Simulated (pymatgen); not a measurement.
# BaP₃ seen with X-rays and with neutrons

BaP₃ (space group C2/m, No. 12); a = 11.800 Å, b = 7.734 Å, c = 4.788 Å and β = 112.5° (computed by DFT). The two patterns below are simulations from the same structure, for X-rays of 1.2398 Å and neutrons of 1.225 Å (without magnetic scattering). The axis d doesn’t depend on the wavelength, so lines of the same planes stand at the same place.

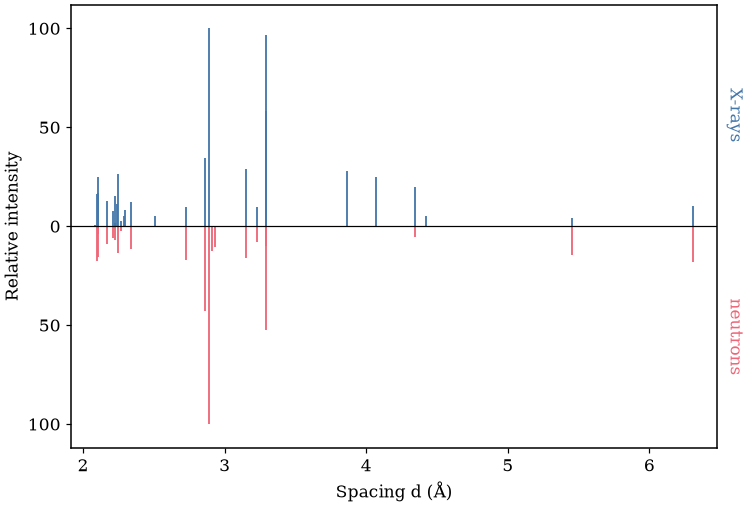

(221̄), at d = 2.888 Å, is the strongest line with both in the range shown. (310) goes from 58 % with X-rays to 10 % with neutrons. X-rays scatter from electrons, so Ba with 56 of them outweighs P with 15, and the atoms' scattering falls off towards small d. Neutrons scatter from nuclei, without such a fall-off, and with scattering lengths that have nothing to do with the number of electrons: 5.1 fm for Ba and 5.1 fm for P. The X-ray pattern was computed with B factors of 0.2 to 0.3 Å², the neutron pattern with B factors of 1.0 to 1.5 Å². Both patterns are scaled to their strongest line in the range shown; lines under about 1 % are missing. The run says nothing on whether this crystal structure is the stable one.

Wall times of the underlying runs (pymatgen, BaP3), all on 1 thread of Arm Neoverse V2, shared host:

| run | wall time |
| --- | --- |
| X-ray powder pattern | 1.2 s |
| neutron powder pattern | 1.4 s |
